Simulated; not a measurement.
**Geometry relaxation, with input and output: MgS (part 1 of 2)**

MgS (slab, 24 atoms in the cell), computed with DFT, PBE, plane waves, PAW, no spin polarisation.

The structure derives from an entry of the Crystallography Open Database. The input holds or restrains some coordinates. Forces given for the steps count only the free coordinates.

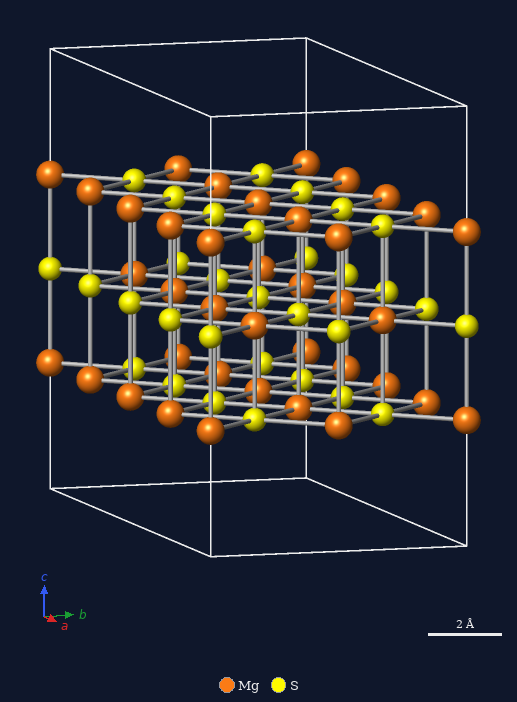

The input geometry (ball-and-stick view of the 1 × 2 repeat of the cell, with the vacuum cut short, seen slightly off an axis). An atom can appear more than once, as a periodic image. Near neighbours in the periodic cell (some may lie outside the picture): Mg has 5 S at 2.61 Å; Mg has 6 S at 2.61 Å; S has 6 Mg at 2.61 Å; S has 5 Mg at 2.61 Å.

Input file
```yaml
crystal:
  lattice:
    - [14.7918686536, 0.0, 0.0]
    - [0.0, 3.6979671634, 0.0]
    - [0.0, 0.0, 19.8445729735]
  atoms:
    - { symbol: Mg, position: [0.0, 0.0, 0.0755874164] }
    - { symbol: Mg, position: [0.125, 0.5, 0.2073543061] }
    - { symbol: S, position: [0.0, 0.0, 0.2073543061] }
    - { symbol: S, position: [0.125, 0.5, 0.0755874164] }
    - { symbol: Mg, position: [0.25, 1.0, 0.0755874164] }
    - { symbol: Mg, position: [0.375, 0.5, 0.2073543061] }
    - { symbol: S, position: [0.25, 1.0, 0.2073543061] }
    - { symbol: S, position: [0.375, 0.5, 0.0755874164] }
    - { symbol: Mg, position: [0.5, 1.0, 0.0755874164] }
    - { symbol: Mg, position: [0.625, 0.5, 0.2073543061] }
    - { symbol: S, position: [0.5, 1.0, 0.2073543061] }
    - { symbol: S, position: [0.625, 0.5, 0.0755874164] }
    - { symbol: Mg, position: [0.75, 0.0, 0.0755874164] }
    - { symbol: Mg, position: [0.875, 0.5, 0.2073543061] }
    - { symbol: S, position: [0.75, 0.0, 0.2073543061] }
    - { symbol: S, position: [0.875, 0.5, 0.0755874164] }
    - { symbol: Mg, position: [0.0, 0.0, 0.3391211957] }
    - { symbol: S, position: [0.125, 0.5, 0.3391211957] }
    - { symbol: Mg, position: [0.25, 1.0, 0.3391211957] }
    - { symbol: S, position: [0.375, 0.5, 0.3391211957] }
    - { symbol: Mg, position: [0.5, 1.0, 0.3391211957] }
    - { symbol: S, position: [0.625, 0.5, 0.3391211957] }
    - { symbol: Mg, position: [0.75, 0.0, 0.3391211957] }
    - { symbol: S, position: [0.875, 0.5, 0.3391211957] }
basis:
  ecutwfc: 420
kpoints:
  mp_grid: { grid: [2, 6, 1] }
hamiltonian:
  xc: pbe
scf:
  occupations: { method: gaussian, width: 0.05 }
output:
  forces: true
  eigenvalues: true
relax:
  adjacent_minimum: "off"
  f_tol: 0.05
  max_steps: 45
  constraints: [{ sites: [0, 3, 4, 7, 8, 11, 12, 15] }]
  max_displacement: 0.1
efield:
  axis: 3
  dipole_correction: true
  ramp_width: 0.04
```

Run as:
```bash
dft run input.yaml --threads 4 --pin off --max-ram 9216MiB --backend cpu --events-out ev --progress --plain --runs-dir out
```

Log
```
Engine: dft, x86_64-unknown-linux-gnu
Pseudopotentials: kind: paw
Pseudopotential: Mg, paw, valence charge 10, recommended cutoff 420 eV (normal), Mg.paw
Pseudopotential: S, paw, valence charge 6, recommended cutoff 420 eV (normal), S.paw
Functional definition: PBE
  parameter kappa = 0.804
  parameter beta = 0.06672455060314922
  exchange = pbe_x(kappa = kappa, mu = beta*pi^2/3)
  correlation = pbe_c(beta = beta)
Crystal: 24 atoms, lattice volume = 1085.495 Å³
Basis set: ecut = 420 eV, 21179 PW (Γ), exchange–correlation on 200×50×270 points (8 copies of the dense FFT grid, shifted against one another)
Bands: 120, of which v1, the nominal top of the filled ones, is band 96 counted from 1 (95 counted from 0)
Symmetry: 16 space group operations
k-points: 8 of 12
Non-local potential: Mg, projectors of the file, l = 0: 3, l = 1: 2, l = 2: 1
Non-local potential: S, projectors of the file, l = 0: 2, l = 1: 2, l = 2: 2
PAW form: soft (Blöchl's): semilocal exchange-correlation on the pseudo side does not see the compensation charge
PAW one-centre angular grid: Mg, 110 points (default); XC on 64 Gauss nodes
PAW one-centre angular grid: S, 110 points (default); XC on 64 Gauss nodes
Initial density: superposition of atomic densities (neutral atoms: chi_scale 0, normalization atom), corrected by the library's trained network
Initial wavefunctions: pseudopotential atomic-orbital guess
Functional: x = pbe(κ = 0.804, μ = 0.2195149727645171), c = pbe(β = 0.06672455060314922)
SCF iter   1: F=—  HF=-33941.736735 eV  |F-HF|=—  |Δ(HF+E_count)|=         —  Δρ=7.03e-4  dr2=2.15e-2  ethr=1.77e-3  p=0.000 e·Å  D=3.05e-7 V/Å  ΔV_dip=-0.00 eV  dr2_dipole=5.26e-10  V_vac-E_F(+/−)=3.84/3.84 eV  ⟨swp⟩=9.4  Hψ=4674  notcnv=0  defer=26
efield: sawtooth ramp at fractional position 0.6874 (placed from the atoms, in the widest stretch of the axis that holds none; the zero of the levels goes with the place), width 0.0400; the density the first Hamiltonian is built on has a dipole p = 0.000 e·Å; the dipole correction subtracts the counter field D = 3.05e-7 V/Å, which shifts the + side's vacuum level by -0.00 eV against the − side's; the planar-averaged density in the ramp window peaks in size at 2.4e-5 e/Å³
preconditioner: auto → Resta (q_TF=auto, 2.044 Å⁻¹)  ε∞=2.4  [insulator: Δε(μ)=2.533 eV  Ē_g=9.291 eV  σ=0.050 eV  W_gap=1.00  n_scr=158 (ndim 8)  ℏωp=11.0 eV  f_vac=0.547  D(μ)=0.00/eV (n_scr^D=0)  ε∞_Penn≈2.4  vacuum switching on, ρ_ref=6.3e-3 e/Å³]
SCF iter   2: F=—  HF=-33941.734458 eV  |F-HF|=—  |Δ(HF+E_count)|=   2.28e-3  Δρ=3.45e-4  dr2=1.43e-3  ethr=1.12e-5  p=-0.000 e·Å  D=-2.26e-6 V/Å  ΔV_dip=0.00 eV  dr2_dipole=8.90e-10  V_vac-E_F(+/−)=3.77/3.77 eV  ⟨swp⟩=2.2  Hψ=1534  notcnv=0  defer=110
SCF iter   3: F=—  HF=-33941.735338 eV  |F-HF|=—  |Δ(HF+E_count)|=   8.80e-4  Δρ=1.50e-4  dr2=2.61e-4  ethr=7.47e-7  p=0.000 e·Å  D=1.96e-6 V/Å  ΔV_dip=-0.00 eV  dr2_dipole=3.66e-10  V_vac-E_F(+/−)=3.76/3.76 eV  ⟨swp⟩=2.0  Hψ=1201  notcnv=0  defer=110
SCF iter   4: F=—  HF=-33941.735684 eV  |F-HF|=—  |Δ(HF+E_count)|=   3.47e-4  Δρ=2.65e-5  dr2=9.37e-6  ethr=1.36e-7  p=-0.000 e·Å  D=-3.61e-6 V/Å  ΔV_dip=0.00 eV  dr2_dipole=1.47e-9  V_vac-E_F(+/−)=3.75/3.75 eV  ⟨swp⟩=2.0  Hψ=1198  notcnv=0  defer=110
iter 5 did not close the SCF: its close was put off for the readings that it lacked (scf_convergence_deferred on its scf_iter line)
SCF iter   5: F=-33941.735690 eV  HF=-33941.735690 eV  |F-HF|=8.33e-7  |Δ(HF+E_count)|=   5.30e-6  Δρ=7.53e-6  dr2=6.41e-7  ethr=4.88e-9  p=0.000 e·Å  D=3.49e-6 V/Å  ΔV_dip=-0.00 eV  dr2_dipole=1.35e-9  V_vac-E_F(+/−)=3.75/3.75 eV  ⟨swp⟩=2.0  Hψ=1233  notcnv=0  defer=113
SCF iter   6: F=-33941.735691 eV  HF=-33941.735691 eV  |F-HF|=5.22e-8  |Δ(HF+E_count)|=   9.54e-7  Δρ=1.45e-6  dr2=2.34e-8  ethr=3.34e-10  p=-0.000 e·Å  D=-4.07e-6 V/Å  ΔV_dip=0.00 eV  dr2_dipole=1.74e-9  V_vac-E_F(+/−)=3.75/3.75 eV  ⟨swp⟩=16.4  Hψ=4429  notcnv=0
SCF 1 converged in 6 iterations: F = -33941.735691 eV  dr2 = 2.34e-8
  greatest PAW one-centre occupation: 1.000 electrons in one spin orbital (limit 2), on the Mg atom at site 13 (counted from 0), in its partial waves of l = 0
relax step   1: F+E_penalty+E_count = -33941.73569063 eV  Δ(F+E_penalty+E_count) = +0.000e0 eV  max|allowed force component| = 6.416e-1 eV/Å  Δτ_max = 0.0000 Å  (6 SCF iters, dr2 threshold 6.25e-5 eV, accepted)
Initial density: handed on by an earlier stage of this run
Initial wavefunctions: those handed on with the density
iter 1 solved again at ethr=1.11e-4 eV; its pass at ethr=3.10e-3 eV (dr2=2.13e-1 eV) is discarded
SCF iter   1: F=—  HF=-33942.021811 eV  |F-HF|=—  |Δ(HF+E_count)|=         —  Δρ=1.57e-3  dr2=2.17e-1  ethr=1.11e-4  p=-0.000 e·Å  D=-5.65e-6 V/Å  ΔV_dip=0.00 eV  dr2_dipole=3.47e-2  V_vac-E_F(+/−)=3.75/3.75 eV  ⟨swp⟩=1.4  Hψ=2997  notcnv=0  defer=137
efield: sawtooth ramp at fractional position 0.6874 (handed on by an earlier solve), width 0.0400; the density the first Hamiltonian is built on has a dipole p = -0.000 e·Å; the dipole correction subtracts the counter field D = -5.65e-6 V/Å, which shifts the + side's vacuum level by +0.00 eV against the − side's; the planar-averaged density in the ramp window peaks in size at 1.2e-6 e/Å³
preconditioner: auto → Resta (q_TF=auto, 2.044 Å⁻¹)  ε∞=2.4  [insulator: Δε(μ)=2.567 eV  Ē_g=9.294 eV  σ=0.050 eV  W_gap=1.00  n_scr=158 (ndim 8)  ℏωp=11.0 eV  f_vac=0.549  D(μ)=0.00/eV (n_scr^D=0)  ε∞_Penn≈2.4  vacuum switching on, ρ_ref=6.3e-3 e/Å³]
SCF iter   2: F=—  HF=-33941.972599 eV  |F-HF|=—  |Δ(HF+E_count)|=   4.92e-2  Δρ=8.96e-4  dr2=1.56e-2  ethr=1.11e-4  p=-0.144 e·Å  D=-2.39e-2 V/Å  ΔV_dip=0.48 eV  dr2_dipole=9.58e-7  V_vac-E_F(+/−)=4.16/3.69 eV  ⟨swp⟩=3.4  Hψ=1158  notcnv=0  defer=137
SCF iter   3: F=—  HF=-33941.971838 eV  |F-HF|=—  |Δ(HF+E_count)|=   7.61e-4  Δρ=4.34e-4  dr2=3.17e-3  ethr=8.11e-6  p=-0.146 e·Å  D=-2.43e-2 V/Å  ΔV_dip=0.48 eV  dr2_dipole=4.59e-4  V_vac-E_F(+/−)=4.20/3.72 eV  ⟨swp⟩=2.0  Hψ=1334  notcnv=0  defer=140
SCF iter   4: F=—  HF=-33941.972962 eV  |F-HF|=—  |Δ(HF+E_count)|=   1.12e-3  Δρ=1.38e-4  dr2=7.17e-4  ethr=1.65e-6  p=-0.177 e·Å  D=-2.95e-2 V/Å  ΔV_dip=0.59 eV  dr2_dipole=6.05e-5  V_vac-E_F(+/−)=4.28/3.69 eV  ⟨swp⟩=2.0  Hψ=1177  notcnv=0  defer=140
SCF iter   5: F=—  HF=-33941.973060 eV  |F-HF|=—  |Δ(HF+E_count)|=   9.78e-5  Δρ=5.03e-5  dr2=4.02e-5  ethr=3.74e-7  p=-0.175 e·Å  D=-2.92e-2 V/Å  ΔV_dip=0.58 eV  dr2_dipole=5.96e-6  V_vac-E_F(+/−)=4.29/3.71 eV  ⟨swp⟩=2.0  Hψ=1169  notcnv=0  defer=140
SCF iter   6: F=-33941.973092 eV  HF=-33941.973094 eV  |F-HF|=1.92e-6  |Δ(HF+E_count)|=   3.39e-5  Δρ=1.36e-5  dr2=4.54e-6  ethr=1.34e-8  p=-0.179 e·Å  D=-2.98e-2 V/Å  ΔV_dip=0.59 eV  dr2_dipole=2.86e-7  V_vac-E_F(+/−)=4.30/3.71 eV  ⟨swp⟩=17.6  Hψ=5404  notcnv=0
SCF 2 converged in 6 iterations: F = -33941.973092 eV  dr2 = 4.54e-6
relax step   2: F+E_penalty+E_count = -33941.97309159 eV  Δ(F+E_penalty+E_count) = -2.374e-1 eV  max|allowed force component| = 1.317e-1 eV/Å  Δτ_max = 0.0993 Å  (6 SCF iters, dr2 threshold 2.57e-5 eV, accepted)
SCF iter   1: F=—  HF=-33941.982604 eV  |F-HF|=—  |Δ(HF+E_count)|=         —  Δρ=4.92e-4  dr2=3.73e-3  ethr=1.03e-4  p=-0.179 e·Å  D=-2.98e-2 V/Å  ΔV_dip=0.59 eV  dr2_dipole=5.30e-5  V_vac-E_F(+/−)=4.29/3.70 eV  ⟨swp⟩=4.1  Hψ=1872  notcnv=0  defer=129
efield: sawtooth ramp at fractional position 0.6874 (handed on by an earlier solve), width 0.0400; the density the first Hamiltonian is built on has a dipole p = -0.179 e·Å; the dipole correction subtracts the counter field D = -2.98e-2 V/Å, which shifts the + side's vacuum level by +0.59 eV against the − side's; the planar-averaged density in the ramp window peaks in size at 1.5e-6 e/Å³
preconditioner: auto → Resta (q_TF=auto, 2.044 Å⁻¹)  ε∞=2.4  [insulator: Δε(μ)=2.631 eV  Ē_g=9.362 eV  σ=0.050 eV  W_gap=1.00  n_scr=158 (ndim 8)  ℏωp=11.0 eV  f_vac=0.549  D(μ)=0.00/eV (n_scr^D=0)  ε∞_Penn≈2.4  vacuum switching on, ρ_ref=6.4e-3 e/Å³]
SCF iter   2: F=—  HF=-33941.983000 eV  |F-HF|=—  |Δ(HF+E_count)|=   3.96e-4  Δρ=2.70e-4  dr2=8.91e-4  ethr=1.94e-6  p=-0.185 e·Å  D=-3.09e-2 V/Å  ΔV_dip=0.61 eV  dr2_dipole=6.49e-6  V_vac-E_F(+/−)=4.31/3.69 eV  ⟨swp⟩=2.0  Hψ=1414  notcnv=0  defer=130
SCF iter   3: F=—  HF=-33941.983485 eV  |F-HF|=—  |Δ(HF+E_count)|=   4.85e-4  Δρ=9.04e-5  dr2=1.38e-4  ethr=4.64e-7  p=-0.189 e·Å  D=-3.16e-2 V/Å  ΔV_dip=0.63 eV  dr2_dipole=2.64e-5  V_vac-E_F(+/−)=4.33/3.70 eV  ⟨swp⟩=2.0  Hψ=1149  notcnv=0  defer=130
SCF iter   4: F=—  HF=-33941.983563 eV  |F-HF|=—  |Δ(HF+E_count)|=   7.80e-5  Δρ=2.32e-5  dr2=2.64e-5  ethr=7.19e-8  p=-0.197 e·Å  D=-3.28e-2 V/Å  ΔV_dip=0.65 eV  dr2_dipole=8.56e-6  V_vac-E_F(+/−)=4.34/3.69 eV  ⟨swp⟩=2.0  Hψ=1132  notcnv=0  defer=130
SCF iter   5: F=—  HF=-33941.983686 eV  |F-HF|=—  |Δ(HF+E_count)|=   1.24e-4  Δρ=1.06e-5  dr2=1.31e-6  ethr=1.37e-8  p=-0.195 e·Å  D=-3.25e-2 V/Å  ΔV_dip=0.65 eV  dr2_dipole=7.42e-8  V_vac-E_F(+/−)=4.34/3.70 eV  ⟨swp⟩=2.0  Hψ=1495  notcnv=0  defer=130
SCF iter   6: F=—  HF=-33941.983687 eV  |F-HF|=—  |Δ(HF+E_count)|=   1.05e-6  Δρ=2.12e-6  dr2=1.60e-7  ethr=6.81e-10  p=-0.195 e·Å  D=-3.26e-2 V/Å  ΔV_dip=0.65 eV  dr2_dipole=8.98e-10  V_vac-E_F(+/−)=4.34/3.70 eV  ⟨swp⟩=2.0  Hψ=1206  notcnv=0  defer=130
SCF iter   7: F=-33941.983687 eV  HF=-33941.983687 eV  |F-HF|=4.74e-9  |Δ(HF+E_count)|=   9.82e-9  Δρ=8.83e-7  dr2=1.41e-8  ethr=5.21e-11  p=-0.195 e·Å  D=-3.26e-2 V/Å  ΔV_dip=0.65 eV  dr2_dipole=1.06e-9  V_vac-E_F(+/−)=4.34/3.70 eV  ⟨swp⟩=14.4  Hψ=4521  notcnv=0
SCF 3 converged in 7 iterations: F = -33941.983687 eV  dr2 = 1.41e-8
relax step   3: F+E_penalty+E_count = -33941.98368732 eV  Δ(F+E_penalty+E_count) = -1.060e-2 eV  max|allowed force component| = 2.128e-2 eV/Å  Δτ_max = 0.0358 Å  (7 SCF iters, accepted)
```

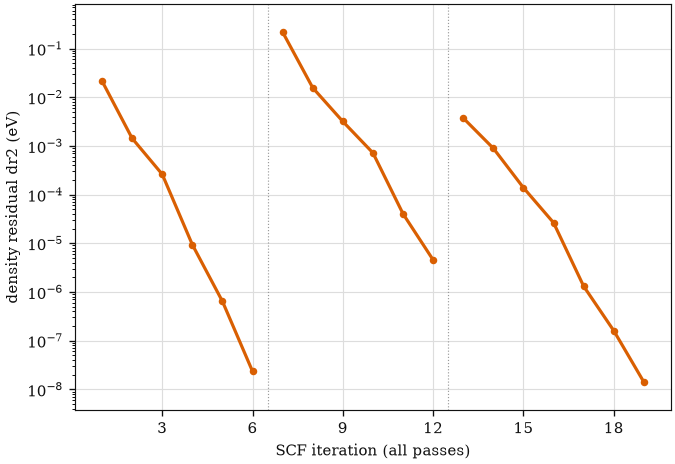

Convergence of the self-consistent field: density residual dr2 against the SCF iteration. The dotted lines part the SCF passes of the relaxation: geometry steps, rejected trials and re-solves on a re-selected basis. The passes take 6, 6 and 7 iterations.

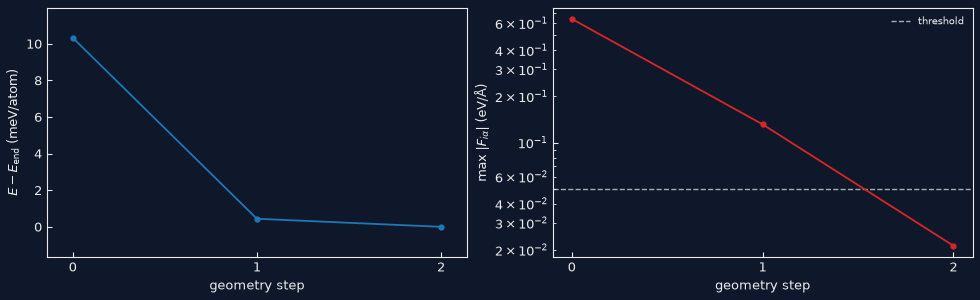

Progress of the restrained relaxation, step by step (the first geometry is step 0 here and step 1 in the log).

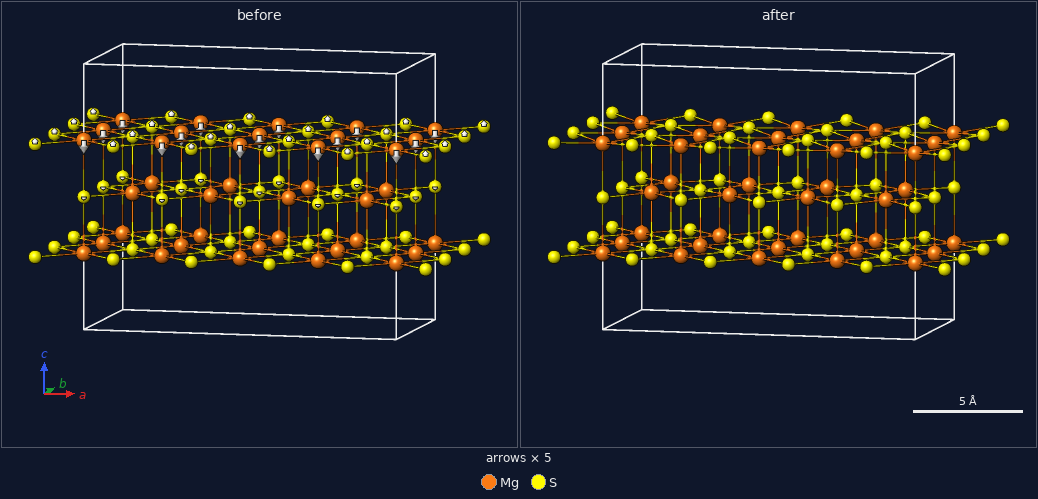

Before (left) and after (right) the restrained relaxation, at one scale (ball-and-stick view of the 1 × 2 repeat of the cell, with the vacuum cut short, with bonded neighbours outside it, seen slightly off an axis). The white arrows give the displacements, magnified 5 times. The largest moves, 0.14 Å, are those of Mg17, Mg19, Mg21 and Mg23. Largest moves by element: Mg 0.14 Å, S 0.06 Å. The cell stays as it was. Distances before and after: S11–Mg21 2.615 → 2.518 Å, Mg13–S15 2.615 → 2.577 Å, Mg10–S22 2.615 → 2.653 Å, Mg10–S12 2.615 → 2.639 Å. Among the angles that change: S18–Mg19–S20 180.0° → 171.4°, Mg17–S24–Mg23 180.0° → 171.4°, S7–Mg19–S18 90.0° → 94.3°. After 2 geometry steps the energy has fallen by 10.3 meV per atom. Largest force component: 0.64 eV/Å at the start, 0.021 eV/Å at the end. (Atoms are counted from 1 in the order of the input.)

```
SCF converged after 7 iterations
Free energy (F): -33941.983687 eV
Harris-Foulkes:  -33941.983687 eV  (|F-HF|=4.74e-9)
Internal energy: -33941.983687 eV  (E = F + TS)
E sigma→0 (E₀):  -33941.983687 eV
Fermi energy:    0.504450 eV
Dipole field:    D = -0.032586 V/Å  (p = -0.195475 e·Å, saw-weighted, corrected)
Work function:   Φ+ = 4.3428 eV   Φ− = 3.6961 eV
Levels:          The Fermi level and band energies are counted from a zero that moves with the ramp; work functions are not
--- Per-component energies (eV) ---
  E_band       = -5329.016937
  E_kinetic    = 2203.300956
  E_local      = -98798.754198  (includes V_loc(G=0)·N_el)
  E_nonlocal   = 1480.808792
  E_hartree    = 45851.767410
  E_xc         = -1522.687499
  E_vxc        = -1510.396425  (∫ρ·V_xc dr)
  E_paw        = -10718.288619  (= ΣΔE_a)
  E_vpaw       = -407.408430  (= ΣTr[D̂ρ^β])
  E_aug_tail   = -0.000019  (compensation charges beyond the density's cutoff)
  E_efield     = 0.003185  (sawtooth field / dipole correction)
  E_vefield    = -0.120121  (∫n·V_field dr)
  E_ewald      = 27561.866304
  E_smearing   = -0.000000  (= −TS)
  E_closure    = 0.000000  (closes the sum)
  Σ components = -33941.983687   (vs F -33941.983687, Δ=0.00e0)
```

Time and hardware: the run behind this (24 atoms in its input) needed 98 s (wall time) on 4 threads of Intel Xeon Platinum 8259CL (Skylake/Cascade Lake), with a peak memory of 2.8 GiB. The host was shared, so the time is rough. The program was a development build.
